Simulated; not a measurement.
# SiH₃+ (triplet): PBE, r2SCAN, PBE0, B3LYP, BHLYP, wB97M-V over vertical gaps between states and displaced geometries, cc-pVTZ, part 2 of 3

Gaussian basis; cc-pVTZ, all electrons in the functionals. Earlier steps stand in the parts before.

## Step 14: PBE0, charge 1, quintet

in.yaml

```yaml
crystal:
  periodic: [false, false, false]
  atoms:
    - {symbol: Si, position_ang: [0.000000, 0.067650, -0.078712]}
    - {symbol: H, position_ang: [0.000000, -1.225497, -0.823444]}
    - {symbol: H, position_ang: [0.439321, -0.329762, 1.508342]}
    - {symbol: H, position_ang: [-0.439321, -0.329762, 1.508342]}
basis:
  gaussian: {orbitals: cc-pVTZ}
total_charge: 1
magnetization: {spin_polarized: true, initial_magnetization: 4}
hamiltonian: {xc: {name: PBE0}}
output: {orbitals: {seedname: orbitals}}
```

Run with:

```sh
$ dft run in.yaml --threads 1 --pin off --events-out ev --progress --plain --max-ram 2393MiB
```

Output (excerpt; [...] marks lines left out):

```text
Functional definition: PBE0
  name "PBE0"
  cite "Adamo & Barone, J. Chem. Phys. 110, 6158 (1999) doi:10.1063/1.478522"
  cite "Perdew, Burke & Ernzerhof, Phys. Rev. Lett. 77, 3865 (1996) doi:10.1103/PhysRevLett.77.3865"
  parent pbe
[...]
464 factors; their error is unknown
[...]
mean field -7902.19084514 eV, -290.4001572616 hartree, gradient 7.6e-5 eV, S^2 6.001704; 0 other end points of the search recorded, 0 dependent functions left out
reference -7902.19087225 eV, -290.4001582579 hartree; 10, 6 occupied and 66, 70 virtual orbitals, 464 factors
Total energy: -7902.19087225 eV, -290.4001582579 hartree
```

Wall time 0.96 s (1 thread of Arm Neoverse V2, shared host).

From the report: ⟨S²⟩ of the determinant 6.002 (pure quintet: 6.00).

From charge 1, triplet: +8.375 eV.

Orbitals, density, ELF and potential are computed afterwards from the orbital file.

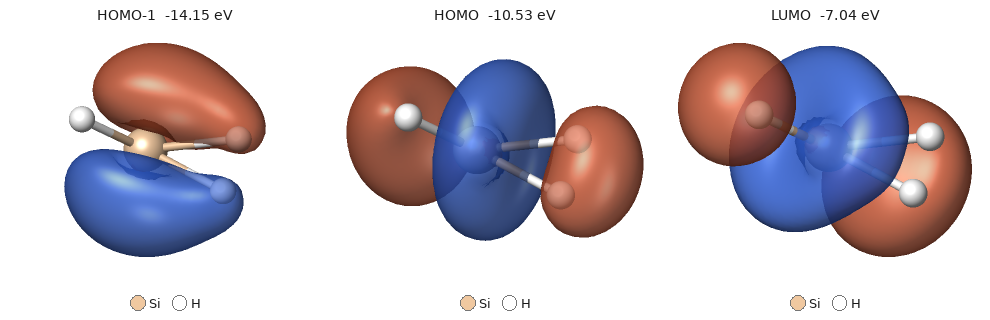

PBE0/cc-pVTZ orbitals (alpha spin) near the gap, drawn at the value that encloses 70 % of each; the two colours are the two signs.

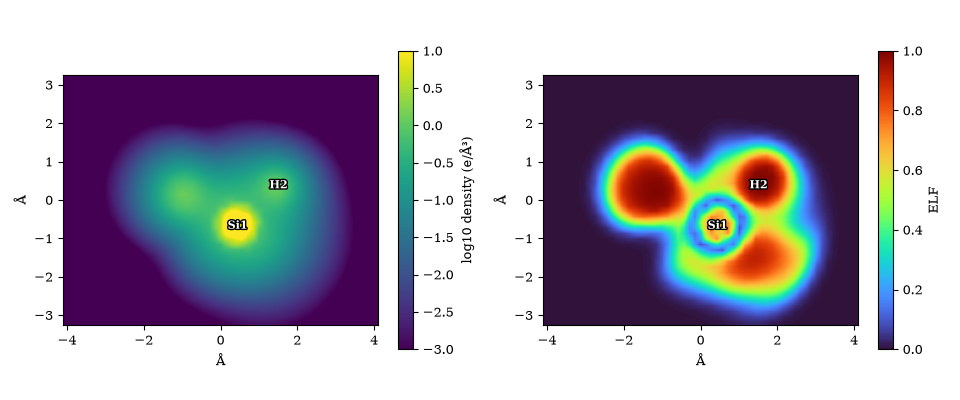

Density (left) and ELF (right) in a plane through or near 2 of the atoms.

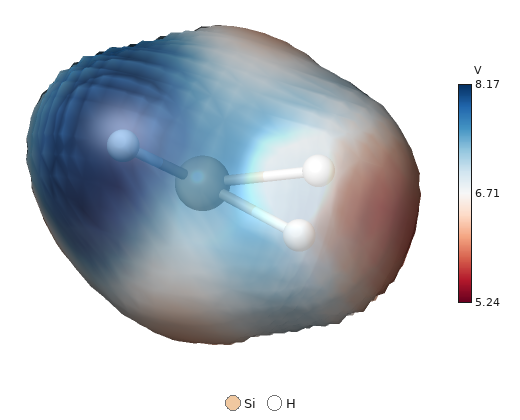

The potential that a unit positive charge feels on the 0.002 e/bohr³ surface, from 5.24 V near Si1 to 8.17 V near H2.

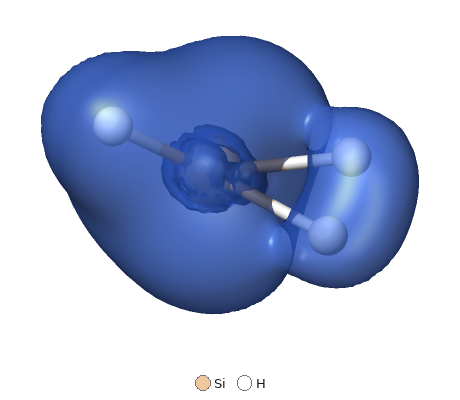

Spin density at ±0.08 e/Å³ (alpha excess blue, beta excess red).

## Step 15: PBE0, displaced geometry v1

in.yaml

```yaml
crystal:
  periodic: [false, false, false]
  atoms:
    - {symbol: Si, position_ang: [0.000303, 0.067411, -0.075832]}
    - {symbol: H, position_ang: [-0.000530, -1.241879, -0.831717]}
    - {symbol: H, position_ang: [0.486755, -0.286833, 1.457456]}
    - {symbol: H, position_ang: [-0.494664, -0.349648, 1.487258]}
basis:
  gaussian: {orbitals: cc-pVTZ}
total_charge: 1
magnetization: {spin_polarized: true, initial_magnetization: 2}
hamiltonian: {xc: {name: PBE0}}
output: {forces: true, orbitals: {seedname: orbitals}}
```

Launched as before.

Output (excerpt; [...] marks lines left out):

```text
Functional definition: PBE0
  name "PBE0"
  cite "Adamo & Barone, J. Chem. Phys. 110, 6158 (1999) doi:10.1063/1.478522"
  cite "Perdew, Burke & Ernzerhof, Phys. Rev. Lett. 77, 3865 (1996) doi:10.1103/PhysRevLett.77.3865"
  parent pbe
[...]
464 factors; their error is unknown
[...]
mean field -7910.51948697 eV, -290.7062292034 hartree, gradient 6.4e-5 eV, S^2 2.003251; 0 other end points of the search recorded, 0 dependent functions left out
[...]
Total energy: -7910.51951248 eV, -290.7062301408 hartree
Atom 0 at     0.000303     0.067411    -0.075832 Å, force    -0.147778    -0.371963    -0.056259 eV/Å
Atom 1 at    -0.000530    -1.241879    -0.831717 Å, force     0.032795     0.293064     0.091854 eV/Å
Atom 2 at     0.486755    -0.286833     1.457456 Å, force    -0.544519    -0.087425     0.156533 eV/Å
Atom 3 at    -0.494664    -0.349648     1.487258 Å, force     0.659501     0.166324    -0.192127 eV/Å
Dipole moment:    -0.000158    -0.042285     0.220150 e Å
```

It took 1.2 s on 1 thread of Arm Neoverse V2, shared host.

From the report: ⟨S²⟩ of the determinant 2.003 (pure triplet: 2.00).

From charge 1, triplet: +0.046 eV.

## Step 16: PBE0, displaced geometry v2

in.yaml

```yaml
crystal:
  periodic: [false, false, false]
  atoms:
    - {symbol: Si, position_ang: [0.008368, 0.070728, -0.079899]}
    - {symbol: H, position_ang: [-0.156506, -1.214045, -0.813037]}
    - {symbol: H, position_ang: [0.359435, -0.350734, 1.510569]}
    - {symbol: H, position_ang: [-0.436098, -0.406004, 1.528783]}
basis:
  gaussian: {orbitals: cc-pVTZ}
total_charge: 1
magnetization: {spin_polarized: true, initial_magnetization: 2}
hamiltonian: {xc: {name: PBE0}}
output: {forces: true, orbitals: {seedname: orbitals}}
```

Launched as before.

Output (excerpt; [...] marks lines left out):

```text
Functional definition: PBE0
  name "PBE0"
  cite "Adamo & Barone, J. Chem. Phys. 110, 6158 (1999) doi:10.1063/1.478522"
  cite "Perdew, Burke & Ernzerhof, Phys. Rev. Lett. 77, 3865 (1996) doi:10.1103/PhysRevLett.77.3865"
  parent pbe
[...]
464 factors; their error is unknown
[...]
mean field -7910.50981628 eV, -290.7058738123 hartree, gradient 2.7e-5 eV, S^2 2.003123; 0 other end points of the search recorded, 0 dependent functions left out
[...]
Total energy: -7910.50984130 eV, -290.7058747315 hartree
Atom 0 at     0.008368     0.070728    -0.079899 Å, force    -0.157973     0.167124    -0.187460 eV/Å
Atom 1 at    -0.156506    -1.214045    -0.813037 Å, force     0.056354    -0.110107    -0.082007 eV/Å
Atom 2 at     0.359435    -0.350734     1.510569 Å, force     1.262778    -0.118850     0.258196 eV/Å
Atom 3 at    -0.436098    -0.406004     1.528783 Å, force    -1.161160     0.061833     0.011271 eV/Å
Dipole moment:    -0.003386    -0.057614     0.239914 e Å
```

Wall time 1.1 s (1 thread of Arm Neoverse V2, shared host).

From the report: ⟨S²⟩ of the determinant 2.003 (pure triplet: 2.00).

From charge 1, triplet: +0.056 eV.

## Step 17: B3LYP, charge 1, triplet

in.yaml

```yaml
crystal:
  periodic: [false, false, false]
  atoms:
    - {symbol: Si, position_ang: [0.000000, 0.067650, -0.078712]}
    - {symbol: H, position_ang: [0.000000, -1.225497, -0.823444]}
    - {symbol: H, position_ang: [0.439321, -0.329762, 1.508342]}
    - {symbol: H, position_ang: [-0.439321, -0.329762, 1.508342]}
basis:
  gaussian: {orbitals: cc-pVTZ}
total_charge: 1
magnetization: {spin_polarized: true, initial_magnetization: 2}
hamiltonian: {xc: {name: B3LYP}}
```

Launched as before.

Output (excerpt; [...] marks lines left out):

```text
Functional definition: B3LYP
  name "B3LYP"
  cite "Stephens, Devlin, Chabalowski & Frisch, J. Phys. Chem. 98, 11623 (1994) doi:10.1021/j100096a001"
  cite "Becke, Phys. Rev. A 38, 3098 (1988) doi:10.1103/PhysRevA.38.3098"
  cite "Lee, Yang & Parr, Phys. Rev. B 37, 785 (1988) doi:10.1103/PhysRevB.37.785"
  cite "Vosko, Wilk & Nusair, Can. J. Phys. 58, 1200 (1980) doi:10.1139/p80-159"
[...]
464 factors; their error is unknown
[...]
mean field -7914.57398952 eV, -290.8552294240 hartree, gradient 3.4e-5 eV, S^2 2.002660; 0 other end points of the search recorded, 0 dependent functions left out
reference -7914.57418010 eV, -290.8552364275 hartree; 9, 7 occupied and 67, 69 virtual orbitals, 464 factors
Total energy: -7914.57418010 eV, -290.8552364275 hartree
```

Run time: 0.93 s. Hardware: 1 thread of Arm Neoverse V2, shared host.

From the report: ⟨S²⟩ of the determinant 2.003 (pure triplet: 2.00).

## Step 18: B3LYP, charge 1, singlet

in.yaml, as its differences from that of step 17:

```diff
@@ -10,3 +10,3 @@
 total_charge: 1
-magnetization: {spin_polarized: true, initial_magnetization: 2}
+magnetization: {spin_polarized: true, initial_magnetization: 0}
 hamiltonian: {xc: {name: B3LYP}}
```

The command is unchanged.

Output (excerpt; [...] marks lines left out):

```text
Functional definition: B3LYP
  name "B3LYP"
  cite "Stephens, Devlin, Chabalowski & Frisch, J. Phys. Chem. 98, 11623 (1994) doi:10.1021/j100096a001"
  cite "Becke, Phys. Rev. A 38, 3098 (1988) doi:10.1103/PhysRevA.38.3098"
  cite "Lee, Yang & Parr, Phys. Rev. B 37, 785 (1988) doi:10.1103/PhysRevB.37.785"
  cite "Vosko, Wilk & Nusair, Can. J. Phys. 58, 1200 (1980) doi:10.1139/p80-159"
[...]
464 factors; their error is unknown
[...]
mean field -7915.02333961 eV, -290.8717427350 hartree, gradient 2.5e-5 eV, S^2 0.385992; 4 other end points of the search recorded, 0 dependent functions left out
reference -7915.02352578 eV, -290.8717495767 hartree; 8, 8 occupied and 68, 68 virtual orbitals, 464 factors
Total energy: -7915.02352578 eV, -290.8717495767 hartree
```

It took 2.2 s on 1 thread of Arm Neoverse V2, shared host.

From the report: ⟨S²⟩ of the determinant 0.386 (pure singlet: 0.00).

From charge 1, triplet: -0.449 eV.

## Step 19: B3LYP, charge 1, quintet

in.yaml, as its differences from that of step 18:

```diff
@@ -10,3 +10,3 @@
 total_charge: 1
-magnetization: {spin_polarized: true, initial_magnetization: 0}
+magnetization: {spin_polarized: true, initial_magnetization: 4}
 hamiltonian: {xc: {name: B3LYP}}
```

Launched as before.

Output (excerpt; [...] marks lines left out):

```text
Functional definition: B3LYP
  name "B3LYP"
  cite "Stephens, Devlin, Chabalowski & Frisch, J. Phys. Chem. 98, 11623 (1994) doi:10.1021/j100096a001"
  cite "Becke, Phys. Rev. A 38, 3098 (1988) doi:10.1103/PhysRevA.38.3098"
  cite "Lee, Yang & Parr, Phys. Rev. B 37, 785 (1988) doi:10.1103/PhysRevB.37.785"
  cite "Vosko, Wilk & Nusair, Can. J. Phys. 58, 1200 (1980) doi:10.1139/p80-159"
[...]
464 factors; their error is unknown
[...]
mean field -7905.89051088 eV, -290.5361174699 hartree, gradient 5.1e-5 eV, S^2 6.001551; 0 other end points of the search recorded, 0 dependent functions left out
reference -7905.89070746 eV, -290.5361246940 hartree; 10, 6 occupied and 66, 70 virtual orbitals, 464 factors
Total energy: -7905.89070746 eV, -290.5361246940 hartree
```

It took 0.93 s on 1 thread of Arm Neoverse V2, shared host.

From the report: ⟨S²⟩ of the determinant 6.002 (pure quintet: 6.00).

From charge 1, triplet: +8.683 eV.

## Step 20: B3LYP, displaced geometry v1

in.yaml

```yaml
crystal:
  periodic: [false, false, false]
  atoms:
    - {symbol: Si, position_ang: [0.000303, 0.067411, -0.075832]}
    - {symbol: H, position_ang: [-0.000530, -1.241879, -0.831717]}
    - {symbol: H, position_ang: [0.486755, -0.286833, 1.457456]}
    - {symbol: H, position_ang: [-0.494664, -0.349648, 1.487258]}
basis:
  gaussian: {orbitals: cc-pVTZ}
total_charge: 1
magnetization: {spin_polarized: true, initial_magnetization: 2}
hamiltonian: {xc: {name: B3LYP}}
```

The command is unchanged.

Output (excerpt; [...] marks lines left out):

```text
Functional definition: B3LYP
  name "B3LYP"
  cite "Stephens, Devlin, Chabalowski & Frisch, J. Phys. Chem. 98, 11623 (1994) doi:10.1021/j100096a001"
  cite "Becke, Phys. Rev. A 38, 3098 (1988) doi:10.1103/PhysRevA.38.3098"
  cite "Lee, Yang & Parr, Phys. Rev. B 37, 785 (1988) doi:10.1103/PhysRevB.37.785"
  cite "Vosko, Wilk & Nusair, Can. J. Phys. 58, 1200 (1980) doi:10.1139/p80-159"
[...]
464 factors; their error is unknown
[...]
mean field -7914.51815868 eV, -290.8531776783 hartree, gradient 5.1e-5 eV, S^2 2.002824; 0 other end points of the search recorded, 0 dependent functions left out
reference -7914.51835247 eV, -290.8531848002 hartree; 9, 7 occupied and 67, 69 virtual orbitals, 464 factors
Total energy: -7914.51835247 eV, -290.8531848002 hartree
```

It took 0.93 s on 1 thread of Arm Neoverse V2, shared host.

From the report: ⟨S²⟩ of the determinant 2.003 (pure triplet: 2.00).

From charge 1, triplet: +0.056 eV.

## Step 21: B3LYP, displaced geometry v2

in.yaml

```yaml
crystal:
  periodic: [false, false, false]
  atoms:
    - {symbol: Si, position_ang: [0.008368, 0.070728, -0.079899]}
    - {symbol: H, position_ang: [-0.156506, -1.214045, -0.813037]}
    - {symbol: H, position_ang: [0.359435, -0.350734, 1.510569]}
    - {symbol: H, position_ang: [-0.436098, -0.406004, 1.528783]}
basis:
  gaussian: {orbitals: cc-pVTZ}
total_charge: 1
magnetization: {spin_polarized: true, initial_magnetization: 2}
hamiltonian: {xc: {name: B3LYP}}
```

Same command.

Output (excerpt; [...] marks lines left out):

```text
Functional definition: B3LYP
  name "B3LYP"
  cite "Stephens, Devlin, Chabalowski & Frisch, J. Phys. Chem. 98, 11623 (1994) doi:10.1021/j100096a001"
  cite "Becke, Phys. Rev. A 38, 3098 (1988) doi:10.1103/PhysRevA.38.3098"
  cite "Lee, Yang & Parr, Phys. Rev. B 37, 785 (1988) doi:10.1103/PhysRevB.37.785"
  cite "Vosko, Wilk & Nusair, Can. J. Phys. 58, 1200 (1980) doi:10.1139/p80-159"
[...]
464 factors; their error is unknown
[...]
mean field -7914.53216833 eV, -290.8536925235 hartree, gradient 3.2e-5 eV, S^2 2.002737; 0 other end points of the search recorded, 0 dependent functions left out
reference -7914.53235621 eV, -290.8536994281 hartree; 9, 7 occupied and 67, 69 virtual orbitals, 464 factors
Total energy: -7914.53235621 eV, -290.8536994281 hartree
```

Run time: 0.9 s. Hardware: 1 thread of Arm Neoverse V2, shared host.

From the report: ⟨S²⟩ of the determinant 2.003 (pure triplet: 2.00).

From charge 1, triplet: +0.042 eV.

## Step 22: BHLYP, charge 1, triplet

in.yaml

```yaml
crystal:
  periodic: [false, false, false]
  atoms:
    - {symbol: Si, position_ang: [0.000000, 0.067650, -0.078712]}
    - {symbol: H, position_ang: [0.000000, -1.225497, -0.823444]}
    - {symbol: H, position_ang: [0.439321, -0.329762, 1.508342]}
    - {symbol: H, position_ang: [-0.439321, -0.329762, 1.508342]}
basis:
  gaussian: {orbitals: cc-pVTZ}
total_charge: 1
magnetization: {spin_polarized: true, initial_magnetization: 2}
hamiltonian: {xc: {name: BHLYP}}
```

Same command.

Output (excerpt; [...] marks lines left out):

```text
Functional definition: BHLYP
  name "BHLYP"
  cite "Becke, J. Chem. Phys. 98, 1372 (1993) doi:10.1063/1.464304"
  cite "Becke, Phys. Rev. A 38, 3098 (1988) doi:10.1103/PhysRevA.38.3098"
  cite "Lee, Yang & Parr, Phys. Rev. B 37, 785 (1988) doi:10.1103/PhysRevB.37.785"
[...]
487 factors; their error is unknown
[...]
mean field -7913.86563689 eV, -290.8291979450 hartree, gradient 3.6e-5 eV, S^2 2.004376; 0 other end points of the search recorded, 0 dependent functions left out
reference -7913.86576492 eV, -290.8292026499 hartree; 9, 7 occupied and 67, 69 virtual orbitals, 487 factors
Total energy: -7913.86576492 eV, -290.8292026499 hartree
```

Wall time 1.1 s (1 thread of Arm Neoverse V2, shared host).

From the report: ⟨S²⟩ of the determinant 2.004 (pure triplet: 2.00).

## Step 23: BHLYP, displaced geometry v1

in.yaml

```yaml
crystal:
  periodic: [false, false, false]
  atoms:
    - {symbol: Si, position_ang: [0.000303, 0.067411, -0.075832]}
    - {symbol: H, position_ang: [-0.000530, -1.241879, -0.831717]}
    - {symbol: H, position_ang: [0.486755, -0.286833, 1.457456]}
    - {symbol: H, position_ang: [-0.494664, -0.349648, 1.487258]}
basis:
  gaussian: {orbitals: cc-pVTZ}
total_charge: 1
magnetization: {spin_polarized: true, initial_magnetization: 2}
hamiltonian: {xc: {name: BHLYP}}
```

Same command.

Output (excerpt; [...] marks lines left out):

```text
Functional definition: BHLYP
  name "BHLYP"
  cite "Becke, J. Chem. Phys. 98, 1372 (1993) doi:10.1063/1.464304"
  cite "Becke, Phys. Rev. A 38, 3098 (1988) doi:10.1103/PhysRevA.38.3098"
  cite "Lee, Yang & Parr, Phys. Rev. B 37, 785 (1988) doi:10.1103/PhysRevB.37.785"
[...]
487 factors; their error is unknown
[...]
mean field -7913.78523044 eV, -290.8262430624 hartree, gradient 1.1e-5 eV, S^2 2.004756; 0 other end points of the search recorded, 0 dependent functions left out
reference -7913.78536077 eV, -290.8262478518 hartree; 9, 7 occupied and 67, 69 virtual orbitals, 487 factors
Total energy: -7913.78536077 eV, -290.8262478518 hartree
```

It took 1.1 s on 1 thread of Arm Neoverse V2, shared host.

From the report: ⟨S²⟩ of the determinant 2.005 (pure triplet: 2.00).

From charge 1, triplet: +0.080 eV.

## Step 24: BHLYP, displaced geometry v2

in.yaml

```yaml
crystal:
  periodic: [false, false, false]
  atoms:
    - {symbol: Si, position_ang: [0.008368, 0.070728, -0.079899]}
    - {symbol: H, position_ang: [-0.156506, -1.214045, -0.813037]}
    - {symbol: H, position_ang: [0.359435, -0.350734, 1.510569]}
    - {symbol: H, position_ang: [-0.436098, -0.406004, 1.528783]}
basis:
  gaussian: {orbitals: cc-pVTZ}
total_charge: 1
magnetization: {spin_polarized: true, initial_magnetization: 2}
hamiltonian: {xc: {name: BHLYP}}
```

Same command.

Output (excerpt; [...] marks lines left out):

```text
Functional definition: BHLYP
  name "BHLYP"
  cite "Becke, J. Chem. Phys. 98, 1372 (1993) doi:10.1063/1.464304"
  cite "Becke, Phys. Rev. A 38, 3098 (1988) doi:10.1103/PhysRevA.38.3098"
  cite "Lee, Yang & Parr, Phys. Rev. B 37, 785 (1988) doi:10.1103/PhysRevB.37.785"
[...]
487 factors; their error is unknown
[...]
mean field -7913.84428648 eV, -290.8284133317 hartree, gradient 4.2e-5 eV, S^2 2.004479; 0 other end points of the search recorded, 0 dependent functions left out
reference -7913.84441280 eV, -290.8284179742 hartree; 9, 7 occupied and 67, 69 virtual orbitals, 487 factors
Total energy: -7913.84441280 eV, -290.8284179742 hartree
```

Wall time 1.1 s (1 thread of Arm Neoverse V2, shared host).

From the report: ⟨S²⟩ of the determinant 2.004 (pure triplet: 2.00).

From charge 1, triplet: +0.021 eV.

## Step 25: wB97M-V, charge 1, triplet

in.yaml

```yaml
crystal:
  periodic: [false, false, false]
  atoms:
    - {symbol: Si, position_ang: [0.000000, 0.067650, -0.078712]}
    - {symbol: H, position_ang: [0.000000, -1.225497, -0.823444]}
    - {symbol: H, position_ang: [0.439321, -0.329762, 1.508342]}
    - {symbol: H, position_ang: [-0.439321, -0.329762, 1.508342]}
basis:
  gaussian: {orbitals: cc-pVTZ}
total_charge: 1
magnetization: {spin_polarized: true, initial_magnetization: 2}
hamiltonian: {xc: {name: wB97M-V}}
output: {forces: true, orbitals: {seedname: orbitals}}
```

The command is unchanged.

Output:

```text
Functional definition: wB97M-V
  name "wB97M-V"
  cite "Mardirossian & Head-Gordon, J. Chem. Phys. 144, 214110 (2016) doi:10.1063/1.4952647"
  cite "Becke, J. Chem. Phys. 107, 8554 (1997) doi:10.1063/1.475007"
  cite "Vydrov & Van Voorhis, J. Chem. Phys. 133, 244103 (2010) doi:10.1063/1.3521275"
  # Of w^i u^j: cxij and so on, Table III.
  parameter omega = 0.3/bohr
  parameter cx = 0.15
  parameter cx01 = 1.007
  parameter cx10 = 0.259
  parameter css00 = 0.443
  parameter css04 = -1.437
  parameter css10 = -4.535
  parameter css20 = -3.390
  parameter css43 = 4.278
  parameter cos00 = 1.000
  parameter cos10 = 1.358
  parameter cos20 = 2.924
  parameter cos21 = -8.812
  parameter cos60 = -1.390
  parameter cos61 = 9.142
  parameter b = 6.0
  parameter c = 0.01
  gx(w, u) = 1 - cx + cx01*u + cx10*w
  gss(w, u) = css00 + css04*u^4 + css10*w + css20*w^2 + css43*w^4*u^3
  gos(w, u) = cos00 + cos10*w + (cos20 + cos21*u)*w^2 + (cos60 + cos61*u)*w^6
  exchange = spin_sum(e_x_unif_sr(omega)*gx(b97_w, b97_u_x)) + cx*exact_x_sr(omega) + exact_x_lr(omega)
  correlation = spin_sum(e_c_pw_mod_same_spin*gss(b97_w, b97_u_same))
      + integral(e_c_pw_mod_opposite_spin*gos(b97_w_opposite, b97_u_opposite)) + vv10(b, c)
464 factors; their error is unknown
115 factors; integrals over basis functions are off by at most 2.5e-5 eV
mean field evaluation 1: about -7912.4414 eV, gradient 7.0e0 eV
mean field evaluation 2: about -7912.8363 eV, gradient 1.8e0 eV
mean field evaluation 4: about -7912.8754 eV, gradient 1.9e-1 eV
mean field evaluation 8: about -7912.8912 eV, gradient 3.2e-2 eV
mean field evaluation 16: about -7912.8912 eV, gradient 5.1e-5 eV
mean field -7912.89119148 eV, -290.7933877367 hartree, gradient 5.1e-5 eV, S^2 2.001608; 0 other end points of the search recorded, 0 dependent functions left out
the calculation of the forces begins
reference -7912.89122538 eV, -290.7933889826 hartree; 9, 7 occupied and 67, 69 virtual orbitals, 464 factors
Total energy: -7912.89122538 eV, -290.7933889826 hartree
Atom 0 at     0.000000     0.067650    -0.078712 Å, force    -0.000000    -0.027859    -0.042411 eV/Å
Atom 1 at     0.000000    -1.225497    -0.823444 Å, force     0.000000     0.043595     0.045304 eV/Å
Atom 2 at     0.439321    -0.329762     1.508342 Å, force    -0.038224    -0.007868    -0.001446 eV/Å
Atom 3 at    -0.439321    -0.329762     1.508342 Å, force     0.038224    -0.007868    -0.001446 eV/Å
Dipole moment:    -0.000000    -0.031603     0.221676 e Å
```

Wall time 4.5 s (1 thread of Arm Neoverse V2, shared host).

From the report: ⟨S²⟩ of the determinant 2.002 (pure triplet: 2.00).

## Step 26: wB97M-V, charge 1, singlet

in.yaml, as its differences from that of step 25:

```diff
@@ -10,4 +10,4 @@
 total_charge: 1
-magnetization: {spin_polarized: true, initial_magnetization: 2}
+magnetization: {spin_polarized: true, initial_magnetization: 0}
 hamiltonian: {xc: {name: wB97M-V}}
-output: {forces: true, orbitals: {seedname: orbitals}}
+output: {orbitals: {seedname: orbitals}}
```

The command is unchanged.

Output (excerpt; [...] marks lines left out):

```text
Functional definition: wB97M-V
  name "wB97M-V"
  cite "Mardirossian & Head-Gordon, J. Chem. Phys. 144, 214110 (2016) doi:10.1063/1.4952647"
  cite "Becke, J. Chem. Phys. 107, 8554 (1997) doi:10.1063/1.475007"
  cite "Vydrov & Van Voorhis, J. Chem. Phys. 133, 244103 (2010) doi:10.1063/1.3521275"
  # Of w^i u^j: cxij and so on, Table III.
[...]
  gx(w, u) = 1 - cx + cx01*u + cx10*w
[...]
      + integral(e_c_pw_mod_opposite_spin*gos(b97_w_opposite, b97_u_opposite)) + vv10(b, c)
464 factors; their error is unknown
115 factors; integrals over basis functions are off by at most 2.5e-5 eV
[...]
mean field -7913.44735619 eV, -290.8138264126 hartree, gradient 1.5e-6 eV, S^2 0.000000; 1 other end points of the search recorded, 0 dependent functions left out
reference -7913.44739122 eV, -290.8138277000 hartree; 8, 8 occupied and 68, 68 virtual orbitals, 464 factors
Total energy: -7913.44739122 eV, -290.8138277000 hartree
```

It took 8.5 s on 1 thread of Arm Neoverse V2, shared host.

From the report: ⟨S²⟩ of the determinant 0.000 (pure singlet: 0.00).

From charge 1, triplet: -0.556 eV.

(Continued in part 3 of 3.)
